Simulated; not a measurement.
## Single-point calculation, with input and output: Mg₂O₂

The run: single-point calculation of Mg₂O₂, multiplicity 3. Method and program: UKS PBE0-D4/def2-TZVPD.

The geometry comes from this level: B3LYP-D4/def2-TZVPD.

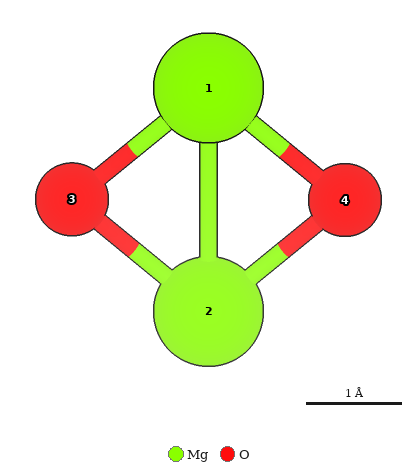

Fig. 1: The input geometry (ball-and-stick view, seen at a tilt; atoms are numbered from 1 in the order of the input). Sticks mark near contacts. Bond lengths as drawn: Mg–Mg 2.46 Å and Mg–O 1.89 Å.

The input
```yaml
crystal:
  periodic: [false, false, false]
  atoms:
    - {symbol: Mg, position_ang: [-1.219172, 0.166982, 0.033699]}
    - {symbol: Mg, position_ang: [1.219142, -0.166972, -0.033543]}
    - {symbol: O, position_ang: [-0.194111, -1.423236, 0.029722]}
    - {symbol: O, position_ang: [0.194132, 1.423226, -0.029868]}
basis:
  gaussian: {orbitals: def2-TZVPD}
magnetization: {spin_polarized: true, initial_magnetization: 2}
hamiltonian: {xc: pbe0, dispersion: d4}
scf: {omitted_lower_state_checks: [starts]}
output: {orbitals: {seedname: orbitals}}
```

Command:
```bash
dft run in.yaml --threads 4 --pin off --events-out ev --progress --plain --max-ram 3916MiB
```

Output
```
Functional definition: PBE0
  name "PBE0"
  cite "Adamo & Barone, J. Chem. Phys. 110, 6158 (1999) doi:10.1063/1.478522"
  cite "Perdew, Burke & Ernzerhof, Phys. Rev. Lett. 77, 3865 (1996) doi:10.1103/PhysRevLett.77.3865"
  parent pbe
  parameter a = 0.25
  parameter kappa = 0.804
  parameter beta = 0.06672455060314922
  exchange = (1 - a)*pbe_x(kappa = kappa, mu = beta*pi^2/3) + a*exact_x
  correlation = pbe_c(beta = beta)
these checks for a lower state are left out or cut short: starts
984 factors; their error is unknown
mean field evaluation 1: about -14962.8583 eV, gradient 5.3e1 eV
mean field evaluation 2: about -14867.1969 eV, gradient 1.3e2 eV
mean field evaluation 4: about -14973.6274 eV, gradient 1.4e0 eV
mean field evaluation 8: about -14973.6404 eV, gradient 2.7e-2 eV
mean field evaluation 16: about -14973.7350 eV, gradient 4.6e-4 eV
mean field evaluation 32: about -14973.7936 eV, gradient 1.4e-3 eV
mean field -14973.79362701 eV, -550.2767661906 hartree, gradient 6.4e-6 eV, S^2 2.020541; 0 other end points of the search recorded, 0 dependent functions left out
reference -14973.79365932 eV, -550.2767673781 hartree; 21, 19 occupied and 129, 131 virtual orbitals, 984 factors
Total energy: -14973.85570988 eV, -550.2790476943 hartree
Checks for a lower state left out: starts
```

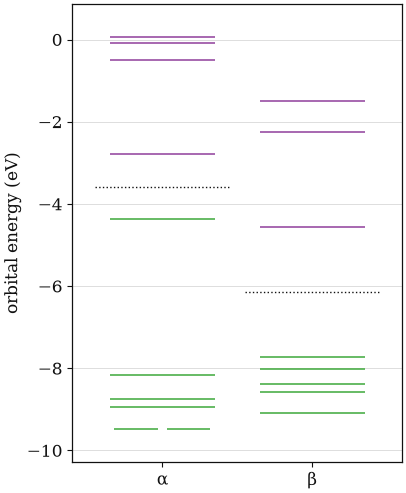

Fig. 2: Orbital energies near the frontier for α and β spins; the dotted line parts filled from empty levels, and levels within 0.02 eV of each other stand side by side. α: highest filled −4.38 eV, lowest empty −2.80 eV, 1.58 eV apart; β: highest filled −7.73 eV, lowest empty −4.57 eV, 3.16 eV apart.

Key numbers

- outcome: converged
- total energy: −14973.8557 eV
- mean-field energy: −14973.7937 eV
- dispersion energy: −0.0621 eV
- ⟨S²⟩: 2.021
- SCF solution under orbital rotations: stable
- HOMO (either spin): −4.38 eV
- LUMO (either spin): −4.57 eV
- hardware: 4 threads of Arm Neoverse V2, 23 GiB of memory available, shared host
- wall time: 8 s (CPU time 31 s)
- peak memory: 0.54 GiB
